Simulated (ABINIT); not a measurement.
# Phonon branches of K

K in the cubic space group Im3̄m; a = 5.292 Å. The plot shows phonons computed with PBE in ABINIT by linear response on a 4 × 4 × 4 mesh of wavevectors (a plane-wave cutoff of 898 eV and 8 × 8 × 8 k-points), at the computed lattice constants. The density of states is smoothed a little.

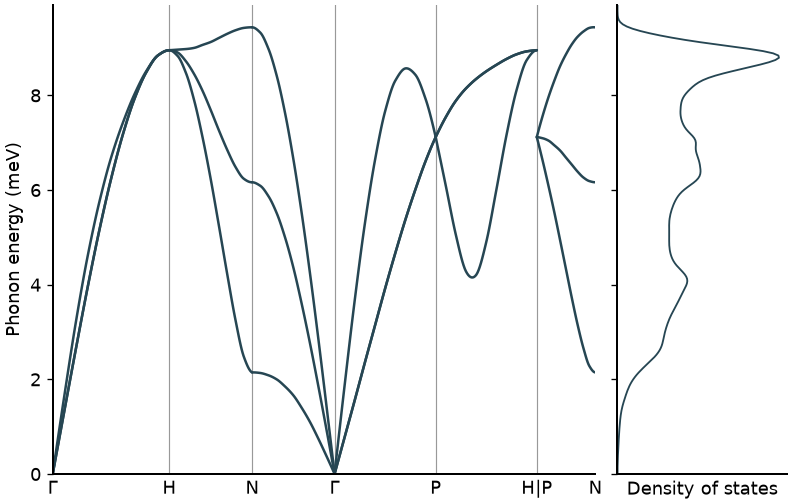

## Exercises

1. How many atoms does the primitive cell hold, judging by the number of branches?
2. Which of the acoustic branches coincide along a line from Γ?
3. What do the slopes of the acoustic branches at Γ tell?
4. What is the highest frequency on the path, in meV and in THz?

## Answers

1. One: there are 3 branches, three for each atom.
2. Along Γ–P, for example, the two lowest branches coincide: they are the transverse acoustic pair, which reaches 7.1 meV at P.
3. The slopes of the acoustic branches next to Γ give speeds of sound towards H of 1.7 km/s for the two transverse waves and 2.1 km/s for the longitudinal one.
4. 9.4 meV, which is 2.28 THz.

Measured cost of this study's runs, whether or not they are used above (ABINIT, PBE, K, 1 atom, k-mesh 8×8×8, cutoff 33 Ha), on shared hosts:

| run | q-mesh | hardware | wall time |
| --- | --- | --- | --- |
| single point | – | 8 MPI ranks of Arm Neoverse V2 | 6.9 s |
| phonons by linear response | 4×4×4 | 8 MPI ranks of Arm Neoverse V2 | 12 min |
| phonon dispersion | 4×4×4 | 1 thread of Arm Neoverse V2 | 0.56 s |

Each time is that of one step. Some steps read the files of earlier runs, which need not all be listed here.
